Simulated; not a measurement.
Si₂H₃ (charge −1): single-point calculation

The run: single-point calculation of Si₂H₃, charge −1, SMILES [SiH-]=[SiH2]. Method and program: RKS B3LYP-D4/def2-TZVPPD.

The geometry is a minimum found at another level. The geometry comes from this level: PBE0-D4/def2-TZVPD.

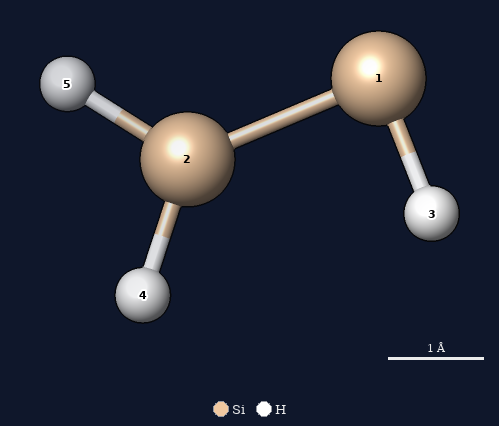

**Figure 1.** The structure as given in the input (ball-and-stick view, seen at a tilt; atoms are numbered from 1 in the order of the input).

**Input**
```yaml
crystal:
  periodic: [false, false, false]
  atoms:
    - {symbol: Si, position_ang: [-1.461748, 0.890480, -0.047974]}
    - {symbol: Si, position_ang: [0.550544, 0.060387, 0.163131]}
    - {symbol: H, position_ang: [-1.919691, -0.450762, -0.654626]}
    - {symbol: H, position_ang: [1.096495, -1.300161, -0.194881]}
    - {symbol: H, position_ang: [1.734400, 0.800055, 0.734350]}
basis:
  gaussian: {orbitals: "def2-TZVPPD.json"}
total_charge: -1
hamiltonian: {xc: {name: B3LYP}, dispersion: d4}
```

Launch command:
```bash
dft run in.yaml --threads 2 --pin off --events-out ev --progress --plain --max-ram 4352MiB
```

**The program's output**
```
Functional definition: B3LYP
  name "B3LYP"
  cite "Stephens, Devlin, Chabalowski & Frisch, J. Phys. Chem. 98, 11623 (1994) doi:10.1021/j100096a001"
  cite "Becke, Phys. Rev. A 38, 3098 (1988) doi:10.1103/PhysRevA.38.3098"
  cite "Lee, Yang & Parr, Phys. Rev. B 37, 785 (1988) doi:10.1103/PhysRevB.37.785"
  cite "Vosko, Wilk & Nusair, Can. J. Phys. 58, 1200 (1980) doi:10.1139/p80-159"
  parameter a0 = 0.2
  parameter ax = 0.72
  parameter ac = 0.81
  exchange = (1 - a0 - ax)*slater_x + ax*b88_x + a0*exact_x
  correlation = (1 - ac)*vwn_rpa_c + ac*lyp_c
807 factors; their error is unknown
mean field evaluation 1: about -15804.5911 eV, gradient 1.0e1 eV
mean field evaluation 2: about -15804.3942 eV, gradient 1.2e1 eV
mean field evaluation 4: about -15804.9828 eV, gradient 1.0e0 eV
mean field evaluation 8: about -15805.0097 eV, gradient 2.6e-1 eV
mean field evaluation 16: about -15805.0098 eV, gradient 2.1e-5 eV
mean field -15805.00983682 eV, -580.8233984827 hartree, gradient 2.1e-5 eV, S^2 0.000000; 0 other end points of the search recorded, 0 dependent functions left out
reference -15805.01007971 eV, -580.8234074088 hartree; 16, 16 occupied and 131, 131 virtual orbitals, 807 factors
Total energy: -15805.24632800 eV, -580.8320893734 hartree
```

**Summary**

| quantity | value |
| --- | --- |
| outcome | converged |
| total energy | −15805.2463 eV |
| mean-field energy | −15805.0101 eV |
| dispersion energy | −0.2362 eV |
| SCF solution under orbital rotations | stable |
| hardware | 2 threads of Arm Neoverse V2, 23 GiB of memory available, shared host |
| wall time | 1.6 s (CPU time 3 s) |
| peak memory | 0.24 GiB |
